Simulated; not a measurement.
## Ta₂₇N₂₆F: single-point calculation (part 1 of 3)

System: Ta₂₇N₂₆F (defect cell, 54 atoms in the cell).
Method: DFT PBE, scalar-relativistic, plane waves, PAW, spin-polarised.

The structure derives from an entry of the Crystallography Open Database.

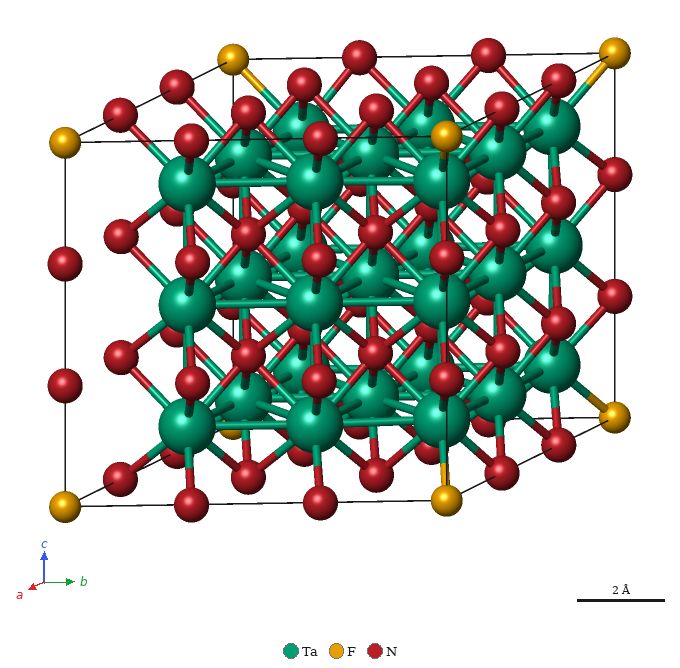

The structure (ball-and-stick view of the cell of the calculation, seen slightly off an axis). An atom can appear more than once, as a periodic image. Near neighbours in the periodic cell (some may lie outside the picture): Ta has 1 F at 2.30 Å, 5 N at 2.18 to 2.23 Å and 8 Ta at 2.83 to 3.03 Å; Ta has 6 N at 2.22 to 2.24 Å and 8 Ta at 2.83 to 2.94 Å; F has 6 Ta at 2.30 Å; N has 6 Ta at 2.18 to 2.24 Å.

**Input file**
```yaml
crystal:
  lattice:
    - [8.814, 0.0, 0.0]
    - [-4.407, 7.633148, 0.0]
    - [0.0, 0.0, 8.649]
  atoms:
    - { symbol: Ta, position: [0.1150952988, 0.2295890226, 0.1716741267], spin: 0.2 }
    - { symbol: Ta, position: [0.1111932142, 0.221768761, 0.4993037593] }
    - { symbol: Ta, position: [0.1151003207, 0.2296012971, 0.8269230219], spin: 0.2 }
    - { symbol: Ta, position: [0.1116817214, 0.5559155332, 0.1658922501] }
    - { symbol: Ta, position: [0.1116826438, 0.5558880075, 0.4993093874] }
    - { symbol: Ta, position: [0.1116976708, 0.5559164325, 0.8327165012] }
    - { symbol: Ta, position: [0.1150874205, 0.8856293175, 0.1716860187], spin: 0.2 }
    - { symbol: Ta, position: [0.1111753606, 0.8895527641, 0.4993143263] }
    - { symbol: Ta, position: [0.1151010951, 0.8856484252, 0.8269235877], spin: 0.2 }
    - { symbol: Ta, position: [0.4443949149, 0.2222715642, 0.1658805715] }
    - { symbol: Ta, position: [0.4453198475, 0.2227054551, 0.499304847] }
    - { symbol: Ta, position: [0.4444109514, 0.2222819427, 0.8327380862] }
    - { symbol: Ta, position: [0.4448309823, 0.5559167562, 0.1659026309] }
    - { symbol: Ta, position: [0.4448308821, 0.5558878449, 0.4993094699] }
    - { symbol: Ta, position: [0.4448404497, 0.5559223542, 0.8327108183] }
    - { symbol: Ta, position: [0.4448351271, 0.8890605776, 0.1658898925] }
    - { symbol: Ta, position: [0.4448174819, 0.8890163505, 0.499310129] }
    - { symbol: Ta, position: [0.4448378908, 0.889055323, 0.832719565] }
    - { symbol: Ta, position: [0.7784793205, 0.2222685579, 0.165887608] }
    - { symbol: Ta, position: [0.7780090892, 0.2226997981, 0.4993076483] }
    - { symbol: Ta, position: [0.778484475, 0.2222737779, 0.8327397302] }
    - { symbol: Ta, position: [0.7784683228, 0.556340201, 0.1658732196] }
    - { symbol: Ta, position: [0.7780098576, 0.5553940201, 0.4992987212] }
    - { symbol: Ta, position: [0.7784738513, 0.5563401778, 0.8327378843] }
    - { symbol: Ta, position: [0.7711515795, 0.8856490245, 0.1716773886], spin: 0.2 }
    - { symbol: Ta, position: [0.7789811888, 0.8895472413, 0.4993114095] }
    - { symbol: Ta, position: [0.7711694315, 0.8856462956, 0.826939705], spin: 0.2 }
    - { symbol: F, position: [0.0005162583, 0.0002586725, -0.0006540359], spin: 0.2 }
    - { symbol: "N", position: [0.0004544791, 0.0002963525, 0.3320800429] }
    - { symbol: "N", position: [0.0004583265, 0.0002957543, 0.6665123024] }
    - { symbol: "N", position: [0.0018545732, 0.3320757109, -0.0007063145] }
    - { symbol: "N", position: [0.000822424, 0.3346643316, 0.3332990994] }
    - { symbol: "N", position: [0.0008021627, 0.3346496993, 0.6653087965] }
    - { symbol: "N", position: [0.0018529825, 0.669924877, -0.0006911676] }
    - { symbol: "N", position: [0.0008041893, 0.6662832248, 0.333294736] }
    - { symbol: "N", position: [0.0008082473, 0.6662786482, 0.6653071456] }
    - { symbol: "N", position: [0.3308359451, -0.0010945356, -0.0007039099] }
    - { symbol: "N", position: [0.3344543035, -9.24991e-05, 0.3332897392] }
    - { symbol: "N", position: [0.3344521338, -9.41938e-05, 0.6653166289] }
    - { symbol: "N", position: [0.3308294985, 0.3320769262, -0.0006998534] }
    - { symbol: "N", position: [0.3344617158, 0.3346524406, 0.3333060755] }
    - { symbol: "N", position: [0.3344620746, 0.3346446612, 0.6653012839] }
    - { symbol: "N", position: [0.3337846853, 0.6669445634, -0.0007001792] }
    - { symbol: "N", position: [0.3337810759, 0.6669340455, 0.333124806] }
    - { symbol: "N", position: [0.3337785156, 0.6669236182, 0.6654886699] }
    - { symbol: "N", position: [0.6686920645, -0.0010921416, -0.0006941914] }
    - { symbol: "N", position: [0.666064547, -9.70184e-05, 0.3332882586] }
    - { symbol: "N", position: [0.6660725922, -0.0001065364, 0.6653265954] }
    - { symbol: "N", position: [0.6671192123, 0.3336253878, -0.0006900491] }
    - { symbol: "N", position: [0.6671125863, 0.3336071011, 0.3322427224] }
    - { symbol: "N", position: [0.6671158439, 0.3336023414, 0.6663590422] }
    - { symbol: "N", position: [0.6686794376, 0.6699234081, -0.0007049553] }
    - { symbol: "N", position: [0.666096983, 0.6662792798, 0.3333054943] }
    - { symbol: "N", position: [0.6660986645, 0.6662643906, 0.6653048463] }
magnetization:
  spin_polarized: true
basis:
  ecutwfc: 420
  fft_grid_basis: typed
kpoints:
  mp_grid: { grid: [3, 3, 2] }
hamiltonian:
  xc: pbe
  pseudopotentials: { kind: paw }
scf:
  occupations: { method: gaussian, width: 0.05 }
output:
  forces: true
  stress: false
  eigenvalues: true
  bader: true
  write_density: true
  volumetric_format: npy
  populations: true
```

Command:
```bash
dft run input.yaml --threads 8 --pin off --max-ram 16384MiB --backend cpu --events-out ev --progress --plain --runs-dir out
```

**What the program printed**
```
Engine: dft, aarch64-unknown-linux-gnu
Pseudopotentials: kind: paw
Pseudopotential: Ta, paw, valence charge 13, recommended cutoff 420 eV (normal), Ta.paw
Pseudopotential: F, paw, valence charge 7, recommended cutoff 420 eV (normal), F.paw
Pseudopotential: N, paw, valence charge 5, recommended cutoff 420 eV (normal), N.paw
Functional definition: PBE
  parameter kappa = 0.804
  parameter beta = 0.06672455060314922
  exchange = pbe_x(kappa = kappa, mu = beta*pi^2/3)
  correlation = pbe_c(beta = beta)
Crystal: 54 atoms, lattice volume = 581.892 Å³
Basis set: ecut = 420 eV, 11435 PW (Γ), exchange–correlation on 120×120×120 points (8 copies of the dense FFT grid, shifted against one another)
Bands: 299, of which v1, the nominal top of the filled ones, is band 244 counted from 1 (243 counted from 0)
Symmetry: 1 space group operations
Space group: P1 (ITA 1), of the structure as read, at distance tolerance 8.3e-5 Å
Magnetic group: BNS 1.1 (UNI 1), of the structure as read, at distance tolerance 8.3e-5 Å
k-points: 10 of 18 (time reversal used)
Non-local potential: Ta, projectors of the file, l = 0: 3, l = 1: 2, l = 2: 2, l = 3: 1
Non-local potential: F, projectors of the file, l = 0: 2, l = 1: 2, l = 2: 1
Non-local potential: N, projectors of the file, l = 0: 2, l = 1: 2, l = 2: 1
PAW form: soft (Blöchl's): semilocal exchange-correlation on the pseudo side does not see the compensation charge
PAW one-centre angular grid: Ta, 590 points (default); XC on 64 Gauss nodes
PAW one-centre angular grid: F, 110 points (default); XC on 64 Gauss nodes
PAW one-centre angular grid: N, 110 points (default); XC on 64 Gauss nodes
Initial density: superposition of atomic densities (chi_scale 0.1, normalization cell, long waves kept (reshape's long-wave potential 0.40 eV rms))
Starting moments: Σ|m| = 1.4 μB on 7 of 54 sites
Initial wavefunctions: pseudopotential atomic-orbital guess
Functional: x = pbe(κ = 0.804, μ = 0.2195149727645171), c = pbe(β = 0.06672455060314922)
SCF iter   1: F=—  HF=-279023.286911 eV  |F-HF|=—  |Δ(HF+E_count)|=         —  Δρ=7.82e-2 (↑7.82e-2 ↓7.33e-2)  dr2=2.31e2  dr2_m=6.34e-2  M=0.045 μB ∫|m|=0.248 μB  β_m=0.30  ethr=3.10e-3  ⟨swp⟩=6.0  Hψ=22245  notcnv=0  defer=221
Mixer restart at iter 1: flushing history
preconditioner: auto → Kerker (q_TF=auto, 2.649 Å⁻¹)  [metal: Δε(μ)=0.012 eV  Ē_g=9.964 eV  σ=0.050 eV  W_gap=0.13  n_scr=198 (ndim 8)  ℏωp=25.4 eV  f_vac=0.000  D(μ)=7.42/eV (n_scr^D=28)]
spin=Collinear: Kerker preconditioning applied to the charge; magnetization (m = ρ↑ − ρ↓) channel mixes plain (no charge-response kernel on spin).
SCF iter   2: F=—  HF=-279027.860549 eV  |F-HF|=—  |Δ(HF+E_count)|=    4.57e0  Δρ=2.86e-2 (↑2.86e-2 ↓2.55e-2)  dr2=6.63e1  dr2_m=3.95e-2  M=0.036 μB ∫|m|=0.190 μB  β_m=0.37  ethr=3.10e-3  ⟨swp⟩=4.8  Hψ=14323  notcnv=0  defer=797
SCF iter   3: F=—  HF=-279021.616590 eV  |F-HF|=—  |Δ(HF+E_count)|=    6.24e0  Δρ=1.73e-2 (↑1.73e-2 ↓1.67e-2)  dr2=2.95e1  dr2_m=1.29e-2  M=0.021 μB ∫|m|=0.113 μB  β_m=0.57  ethr=3.10e-3  ⟨swp⟩=5.2  Hψ=10226  notcnv=0  defer=936
SCF iter   4: F=—  HF=-279018.470019 eV  |F-HF|=—  |Δ(HF+E_count)|=    3.15e0  Δρ=6.05e-3 (↑6.05e-3 ↓5.91e-3)  dr2=1.39e0  dr2_m=1.12e-3  M=-0.029 μB ∫|m|=0.048 μB  β_m=0.70  ethr=3.10e-3  ⟨swp⟩=7.5  Hψ=15395  notcnv=0  defer=945
SCF iter   5: F=—  HF=-279018.650690 eV  |F-HF|=—  |Δ(HF+E_count)|=   1.81e-1  Δρ=2.59e-3 (↑2.59e-3 ↓2.59e-3)  dr2=3.23e-1  dr2_m=5.93e-5  M=-0.026 μB ∫|m|=0.031 μB  β_m=0.75  ethr=2.86e-4  ⟨swp⟩=6.5  Hψ=12145  notcnv=0  defer=946
SCF iter   6: F=—  HF=-279018.574733 eV  |F-HF|=—  |Δ(HF+E_count)|=   7.60e-2  Δρ=8.86e-4 (↑8.86e-4 ↓8.72e-4)  dr2=4.90e-2  dr2_m=6.99e-6  M=-0.027 μB ∫|m|=0.029 μB  β_m=0.88  ethr=6.63e-5  ⟨swp⟩=3.6  Hψ=11511  notcnv=0  defer=939
SCF iter   7: F=—  HF=-279018.589009 eV  |F-HF|=—  |Δ(HF+E_count)|=   1.43e-2  Δρ=4.70e-4 (↑4.51e-4 ↓4.70e-4)  dr2=5.66e-3  dr2_m=1.60e-6  M=-0.037 μB ∫|m|=0.039 μB  β_m=0.94  ethr=1.00e-5  ⟨swp⟩=2.6  Hψ=9053  notcnv=0  defer=939
SCF iter   8: F=—  HF=-279018.589531 eV  |F-HF|=—  |Δ(HF+E_count)|=   5.23e-4  Δρ=1.50e-4 (↑1.50e-4 ↓1.38e-4)  dr2=2.23e-3  dr2_m=1.36e-6  M=-0.044 μB ∫|m|=0.046 μB  β_m=0.91  ethr=1.16e-6  ⟨swp⟩=2.2  Hψ=10814  notcnv=0  defer=939
SCF iter   9: F=—  HF=-279018.589346 eV  |F-HF|=—  |Δ(HF+E_count)|=   1.86e-4  Δρ=7.52e-5 (↑6.21e-5 ↓7.52e-5)  dr2=1.94e-4  dr2_m=3.06e-6  M=-0.054 μB ∫|m|=0.056 μB  β_m=0.85  ethr=4.57e-7  ⟨swp⟩=2.1  Hψ=8137  notcnv=0  defer=939
SCF iter  10: F=—  HF=-279018.589352 eV  |F-HF|=—  |Δ(HF+E_count)|=   6.35e-6  Δρ=4.42e-5 (↑2.76e-5 ↓4.42e-5)  dr2=3.73e-5  dr2_m=4.40e-6  M=-0.064 μB ∫|m|=0.066 μB  β_m=0.93  ethr=3.97e-8  ⟨swp⟩=2.5  Hψ=8728  notcnv=0  defer=939
SCF iter  11: F=—  HF=-279018.589338 eV  |F-HF|=—  |Δ(HF+E_count)|=   1.36e-5  Δρ=3.97e-5 (↑3.97e-5 ↓3.34e-5)  dr2=5.47e-6  dr2_m=6.36e-6  M=-0.080 μB ∫|m|=0.082 μB  β_m=0.96  ethr=7.64e-9  ⟨swp⟩=2.5  Hψ=10346  notcnv=0  defer=939
SCF iter  12: F=—  HF=-279018.589369 eV  |F-HF|=—  |Δ(HF+E_count)|=   3.03e-5  Δρ=4.90e-5 (↑4.30e-5 ↓4.90e-5)  dr2=1.62e-6  dr2_m=1.08e-5  M=-0.105 μB ∫|m|=0.108 μB  β_m=0.96  ethr=1.12e-9  ⟨swp⟩=3.8  Hψ=13080  notcnv=0  defer=939
SCF iter  13: F=—  HF=-279018.589385 eV  |F-HF|=—  |Δ(HF+E_count)|=   1.63e-5  Δρ=4.98e-5 (↑4.98e-5 ↓4.92e-5)  dr2=2.56e-7  dr2_m=1.30e-5  M=-0.116 μB ∫|m|=0.120 μB  β_m=0.98  ethr=3.32e-10  ⟨swp⟩=3.6  Hψ=12467  notcnv=0  defer=939
SCF iter  14: F=—  HF=-279018.589372 eV  |F-HF|=—  |Δ(HF+E_count)|=   1.35e-5  Δρ=4.61e-5 (↑4.58e-5 ↓4.61e-5)  dr2=4.20e-7  dr2_m=1.12e-5  M=-0.107 μB ∫|m|=0.110 μB  β_m=0.99  ethr=5.24e-11  ⟨swp⟩=4.1  Hψ=13129  notcnv=0  defer=939
SCF iter  15: F=-279018.589418 eV  HF=-279018.589403 eV  |F-HF|=1.56e-5  |Δ(HF+E_count)|=   3.12e-5  Δρ=5.49e-5 (↑5.26e-5 ↓5.49e-5)  dr2=1.54e-7  dr2_m=1.54e-5  M=-0.127 μB ∫|m|=0.131 μB  β_m=1.00  ethr=5.24e-11  ⟨swp⟩=4.8  Hψ=16270  notcnv=0  defer=939
SCF iter  16: F=-279018.589466 eV  HF=-279018.589446 eV  |F-HF|=2.06e-5  |Δ(HF+E_count)|=   4.28e-5  Δρ=6.46e-5 (↑6.01e-5 ↓6.46e-5)  dr2=6.47e-7  dr2_m=2.07e-5  M=-0.151 μB ∫|m|=0.155 μB  β_m=1.00  ethr=3.15e-11  ⟨swp⟩=5.0  Hψ=17489  notcnv=0  defer=939
SCF iter  17: F=-279018.589572 eV  HF=-279018.589542 eV  |F-HF|=3.08e-5  |Δ(HF+E_count)|=   9.60e-5  Δρ=7.86e-5 (↑7.32e-5 ↓7.86e-5)  dr2=9.54e-7  dr2_m=3.07e-5  M=-0.195 μB ∫|m|=0.200 μB  β_m=1.00  ethr=3.15e-11  ⟨swp⟩=5.5  Hψ=18348  notcnv=0  defer=939
SCF iter  18: F=-279018.589812 eV  HF=-279018.589772 eV  |F-HF|=3.96e-5  |Δ(HF+E_count)|=   2.30e-4  Δρ=1.02e-4 (↑8.37e-5 ↓1.02e-4)  dr2=9.11e-6  dr2_m=4.55e-5  M=-0.276 μB ∫|m|=0.285 μB  β_m=1.00  ethr=3.15e-11  ⟨swp⟩=6.2  Hψ=20213  notcnv=0  defer=939
SCF iter  19: F=-279018.589823 eV  HF=-279018.590259 eV  |F-HF|=4.36e-4  |Δ(HF+E_count)|=   4.87e-4  Δρ=1.67e-4 (↑6.57e-5 ↓1.67e-4)  dr2=5.86e-4  dr2_m=4.31e-5  M=-0.416 μB ∫|m|=0.431 μB  β_m=0.72  ethr=3.15e-11  ⟨swp⟩=7.0  Hψ=22674  notcnv=0  defer=939
SCF iter  20: F=-279018.589377 eV  HF=-279018.590390 eV  |F-HF|=1.01e-3  |Δ(HF+E_count)|=   1.30e-4  Δρ=1.92e-4 (↑1.92e-4 ↓8.74e-5)  dr2=1.22e-3  dr2_m=3.36e-5  M=-0.635 μB ∫|m|=0.665 μB  β_m=0.72  ethr=3.15e-11  ⟨swp⟩=7.6  Hψ=24998  notcnv=0  defer=933  recentre
SCF iter  21: F=-279018.589944 eV  HF=-279018.589949 eV  |F-HF|=5.11e-6  |Δ(HF+E_count)|=   4.40e-4  Δρ=1.16e-4 (↑1.16e-4 ↓7.20e-5)  dr2=5.62e-5  dr2_m=4.56e-5  M=-0.326 μB ∫|m|=0.338 μB  β_m=0.71  ethr=3.15e-11  ⟨swp⟩=8.0  Hψ=27357  notcnv=0  defer=933
SCF iter  22: F=-279018.590287 eV  HF=-279018.590291 eV  |F-HF|=3.58e-6  |Δ(HF+E_count)|=   3.42e-4  Δρ=8.41e-5 (↑8.41e-5 ↓5.27e-5)  dr2=3.03e-5  dr2_m=2.41e-5  M=-0.432 μB ∫|m|=0.450 μB  β_m=0.46  ethr=3.15e-11  ⟨swp⟩=6.6  Hψ=22657  notcnv=0  defer=933
SCF iter  23: F=-279018.590457 eV  HF=-279018.590457 eV  |F-HF|=3.27e-7  |Δ(HF+E_count)|=   1.66e-4  Δρ=1.50e-5 (↑1.50e-5 ↓1.14e-5)  dr2=6.06e-7  dr2_m=9.03e-7  M=-0.555 μB ∫|m|=0.581 μB  β_m=0.78  ethr=3.15e-11  ⟨swp⟩=6.9  Hψ=22783  notcnv=0  defer=931
SCF iter  24: F=-279018.590461 eV  HF=-279018.590461 eV  |F-HF|=1.76e-8  |Δ(HF+E_count)|=   4.35e-6  Δρ=2.22e-6 (↑2.22e-6 ↓1.66e-6)  dr2=5.04e-8  dr2_m=1.68e-8  M=-0.542 μB ∫|m|=0.568 μB  β_m=0.86  ethr=3.15e-11  ⟨swp⟩=4.7  Hψ=17552  notcnv=0  defer=931
SCF iter  25: F=-279018.590461 eV  HF=-279018.590461 eV  |F-HF|=6.75e-9  |Δ(HF+E_count)|=   8.19e-8  Δρ=3.16e-6 (↑3.16e-6 ↓2.06e-6)  dr2=4.55e-8  dr2_m=3.35e-8  M=-0.537 μB ∫|m|=0.562 μB  β_m=0.93  ethr=1.03e-11  ⟨swp⟩=4.5  Hψ=16627  notcnv=0  defer=931
SCF iter  26: F=-279018.590461 eV  HF=-279018.590461 eV  |F-HF|=6.98e-10  |Δ(HF+E_count)|=   1.70e-7  Δρ=4.29e-7 (↑4.29e-7 ↓3.10e-7)  dr2=1.91e-9  dr2_m=5.46e-10  M=-0.539 μB ∫|m|=0.565 μB  β_m=0.96  ethr=9.33e-12  ⟨swp⟩=4.0  Hψ=13273  notcnv=0  defer=931
SCF iter  27: F=-279018.590461 eV  HF=-279018.590461 eV  |F-HF|=3.49e-10  |Δ(HF+E_count)|=   2.56e-9  Δρ=1.42e-7 (↑1.42e-7 ↓1.02e-7)  dr2=4.69e-10  dr2_m=3.25e-11  M=-0.540 μB ∫|m|=0.565 μB  ethr=1.00e-12  ⟨swp⟩=14.3  Hψ=35060  notcnv=0
SCF 1 converged in 27 iterations: F = -279018.590461 eV  dr2 = 4.69e-10
  greatest PAW one-centre occupation: 0.999 electrons in one spin orbital (limit 2), on the Ta atom at site 13 (counted from 0), in its partial waves of l = 0
```

Run time: the run behind this (54 atoms in its input) needed 8.5 min of wall time on 8 threads of Arm Neoverse V2, with a peak memory of 7.4 GiB. The host was shared, and the program was a development build.
